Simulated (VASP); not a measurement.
# Electronic density of states of GdN, spin by spin

GdN, cubic, space group Fm3̄m (No. 225), with a = 4.907 Å. A PBEsol+U-D3(BJ) calculation with U = 7 eV on Gd f in VASP (12 × 12 × 12 k-points). The cell was relaxed with PBEsol+U-D3(BJ). Zero is the Fermi level. The minority spin is drawn downwards.

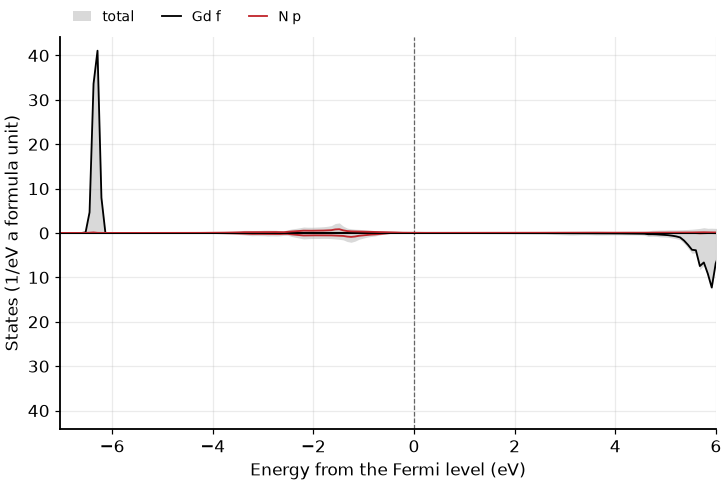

The two spins differ by 7.00 electrons a formula unit: a spin moment of 7.00 μB. Of the few simple magnetic orders tried, parallel moments have the lowest energy. The curves by orbital count only what lies inside spheres round the atoms.

Run time: 55 s on 4 MPI ranks of Intel Xeon Platinum 8559C (Emerald Rapids), shared host (VASP, SCF and DOS, PBEsol+U+D3(BJ), spin-polarised, GdN, 2 atoms, k-mesh 12×12×12, cutoff 520 eV).
